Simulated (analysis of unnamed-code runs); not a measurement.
# Configuration-coordinate diagram: V_Na in NaAsF₆

A Na vacancy (V_Na) in NaAsF₆ (R3̄), in a supercell of 64 atoms, PBEsol. The upper curve is the defect before it captures an electron that waits at the conduction-band edge, the lower one after the capture. Points are runs on the straight line between the two relaxed structures, lines harmonic fits. The two panels have one scale, with a break between them.

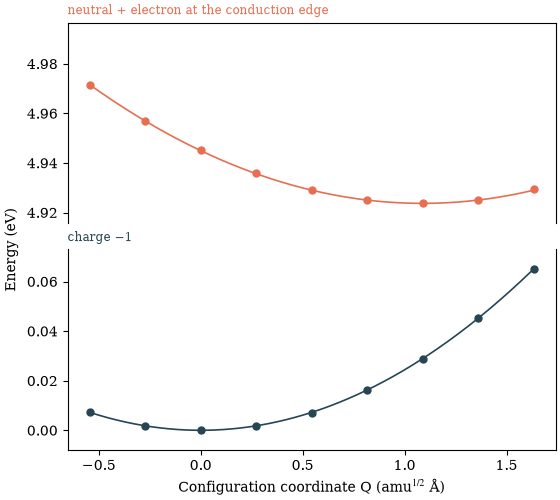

The two minima lie 1.09 amu¹ᐟ² Å apart, and the upper one is 4.92 eV higher. That 4.92 eV is the energy set free when the electron is captured; PBEsol makes gaps too small as a rule, so the true one is probably larger. The curves stay far apart near the minima, so no thermal barrier can be read off; the rate hangs on how far the vibrational states of the two overlap. The curvatures amount to vibrations of 14 meV below and 12 meV above; with the relaxation energies of 0.03 and 0.02 eV this gives Huang–Rhys factors of 2.0 and 1.8. The host's structure is taken as given; whether NaAsF₆ has it at room conditions isn't tested. One effective coordinate stands for all vibrations here.

Unless a measurement is named, the values are calculated.

Measured cost of this study's runs, whether or not they are used above, all on 4 threads of Arm Neoverse N1, shared host:

| run | level | formula | atoms | charge | k-mesh | cutoff | runs | wall time |
| --- | --- | --- | --- | --- | --- | --- | --- | --- |
| relaxation of atoms | PBEsol | Na7As8F48 | 63 | -1 | 1×1×1 | 420 eV | 1 | 64 s |
| relaxation of atoms | PBEsol, spin-polarised | Na7As8F48 | 63 | 0 | 1×1×1 | 420 eV | 1 | 11 min |
| write-host-input (post-processing) | PBEsol | NaAsF6 | 8 | 0 | – | – | 2 | 0.67 to 0.78 s each |
| relaxation of atoms | PBEsol | NaAsF6 | 8 | 0 | 2×2×2 | 420 eV | 1 | 1.6 s |
| SCF, from a saved state | PBEsol | Na7As8F48 | 63 | -1 | 1×1×1 | 420 eV | 10 | 8.6 to 20 s each |
| SCF, from a saved state | PBEsol, spin-polarised | Na7As8F48 | 63 | 0 | 1×1×1 | 420 eV | 10 | 24 s to 1.7 min each |
| SCF and fields at the nuclei, from a saved state | PBEsol, spin-polarised | Na7As8F48 | 63 | 0 | 1×1×1 | 420 eV | 1 | 44 s |
| SCF and bands | PBEsol | NaAsF6 | 8 | 0 | 2×2×2 | 420 eV | 1 | 12 s |
| place-levels (post-processing) | PBEsol | Na7As8F48 | 63 | 0 | – | – | 1 | 0.33 s |

Each time is that of one step. Some steps read the files of earlier runs, which need not all be listed here.
